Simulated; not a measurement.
# How the atoms sit in Na₃CrCl₆

Na₃CrCl₆ in the trigonal space group P3̄1c, a = 6.801 Å and c = 12.034 Å. Cell and atoms were relaxed with r²SCAN.

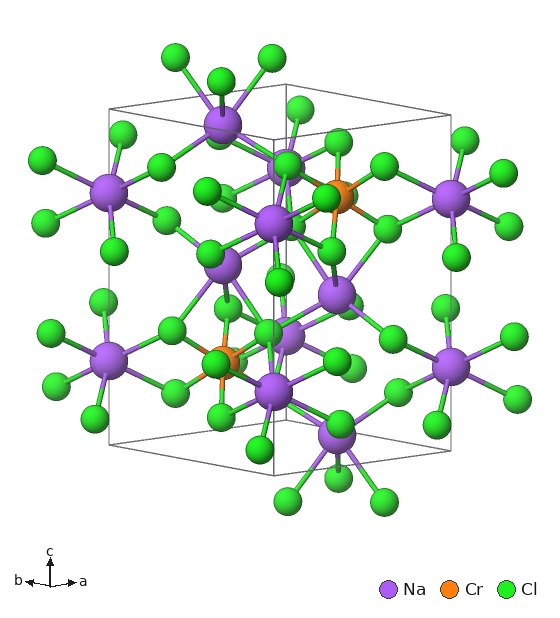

The frame is the conventional cell. Atoms beyond the cell are drawn where they complete the neighbours of those inside.

## Read from the plot

1. How many Cl atoms surround each Na, and how far away?
2. How many Cl atoms surround each Cr, and how are they arranged?
3. And seen from Cl: to which atoms is it bound?

## Answers

1. Six Cl, 2.75–2.86 Å away.
2. Six Cl, at the corners of an octahedron, 2.37 Å away.
3. To one Cr and three Na.

The structure is taken as given: this run doesn't tell whether it is the form that the compound takes at room conditions.

Cost of the run (cell relaxation, r2SCAN, spin-polarised, Na3CrCl6, 20 atoms, k-mesh 5×5×3, cutoff 500 eV): 3.3 min of wall time on 4 threads of Arm Neoverse V1, shared host.
